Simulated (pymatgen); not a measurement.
# SrAl₂Ge₂ seen with X-rays and with neutrons

SrAl₂Ge₂ in the trigonal space group P3̄m1, a = 4.228 Å and c = 7.471 Å (computed by DFT). Both patterns were computed from this one structure by kinematic theory, for X-rays of 1 Å and neutrons of 2.41 Å (nuclear scattering alone). The axis d doesn’t depend on the wavelength, so lines of the same planes stand at the same place.

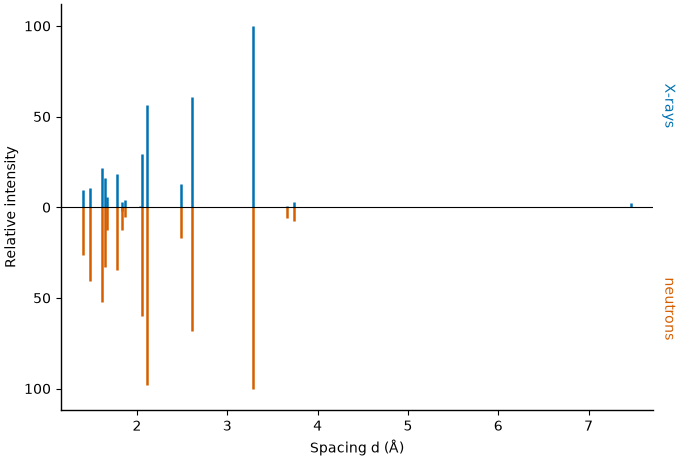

(011), at d = 3.288 Å, is the strongest line with both in the range shown. (110) goes from 56 % with X-rays to 98 % with neutrons. X-rays scatter from electrons, so Sr with 38 of them outweighs Al with 13, and the atoms' scattering falls off towards small d. Neutrons scatter from nuclei, without such a fall-off, and with scattering lengths that have nothing to do with the number of electrons: 7.0 fm for Sr, 8.2 fm for Ge and 3.4 fm for Al. The X-ray pattern was computed with the atoms at rest, the neutron pattern with B factors of 0.5 to 0.7 Å². Both patterns are scaled to their strongest line in the range shown, and some weak lines are left out. The run says nothing on whether this crystal structure is the stable one.

Measured cost of the runs behind these results (pymatgen, SrAl2Ge2), all on 1 thread of AMD EPYC 9R14 (Zen 4), shared host:

| run | wall time |
| --- | --- |
| X-ray powder pattern | 2.1 s |
| neutron powder pattern | 2 s |
